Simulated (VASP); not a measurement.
# Density of states of MnAlGe by spin

MnAlGe, tetragonal, space group P4/nmm (No. 129); a = 3.840 Å and c = 5.830 Å. A PBEsol calculation by VASP (9 × 9 × 6 k-points). The cell was relaxed with PBEsol. Zero is the Fermi level. The minority spin is drawn downwards.

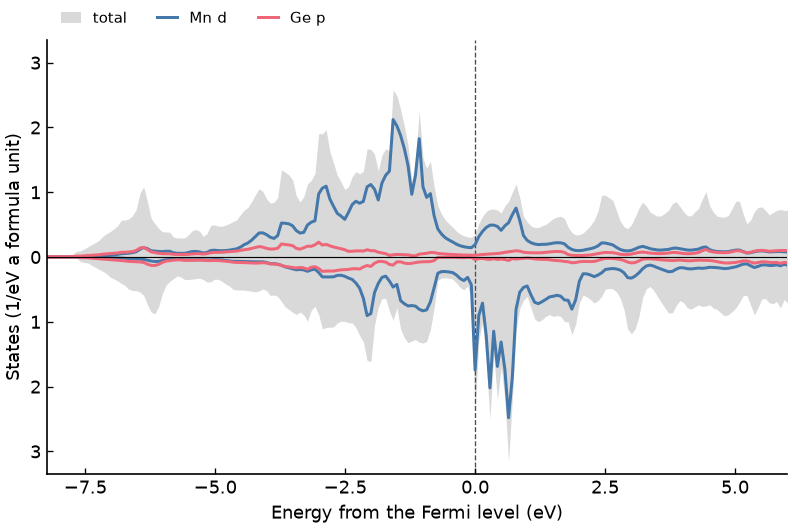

The two spins differ by 1.78 electrons a formula unit: a spin moment of 1.78 μB. Centres of the Mn d states: −1.2 eV for the majority spin and 0.3 eV for the minority spin, so exchange splits them by 1.5 eV. Of the few simple magnetic orders tried, parallel moments have the lowest energy. That alone doesn't make MnAlGe a ferromagnet, since spirals and orders with longer periods weren't among them. The curves by orbital count only what lies inside spheres round the atoms.

The run (VASP, SCF and DOS, PBEsol, spin-polarised, MnAlGe, 6 atoms, k-mesh 9×9×6, cutoff 410 eV) took 63 s on 8 MPI ranks of Intel Xeon Platinum 8488C (Sapphire Rapids), shared host.
